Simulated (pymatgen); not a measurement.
# CsMnC₃N₃ with part of its Mn replaced by Cu

CsMnC₃N₃ (space group Fm3̄m, No. 225), a = 10.606 Å. Kinematic patterns for neutrons of 2.52 Å, with 30 % of the Mn atoms replaced at random by Cu. Each pattern is scaled to its strongest line.

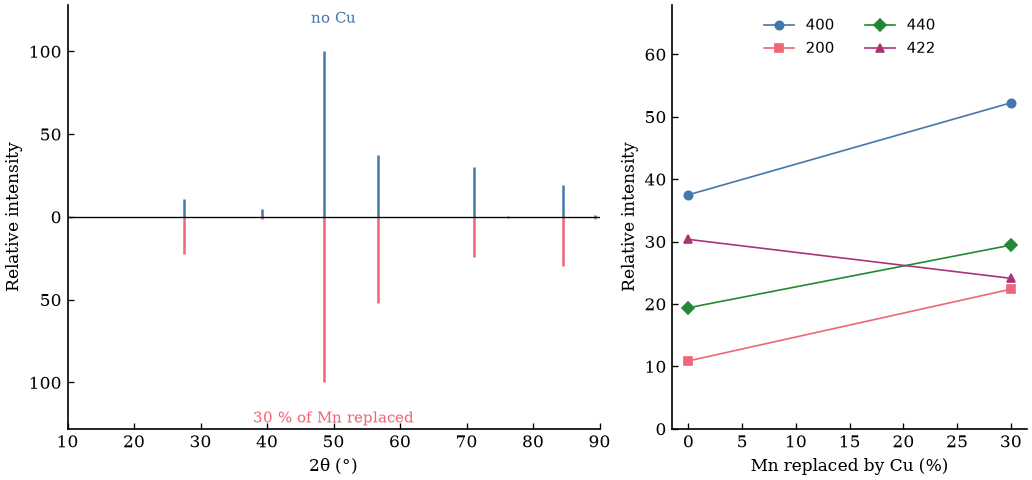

(400) at 56.74° changes most, from 37 % of the strongest line to 52 %. For neutrons Mn has a scattering length of −3.7 fm and Cu one of 7.7 fm, so the site's average goes to −0.3 fm. The cell was kept fixed, so the lines stay where they are; in a real solid solution the lattice constants would change too and shift them.

Values given without a source come from calculations.

Wall times of the underlying runs (pymatgen, neutron powder pattern, CsMnC3N3): 2 runs, 3.4 to 4.3 s each, on 1 thread of Arm Neoverse N1, shared host.
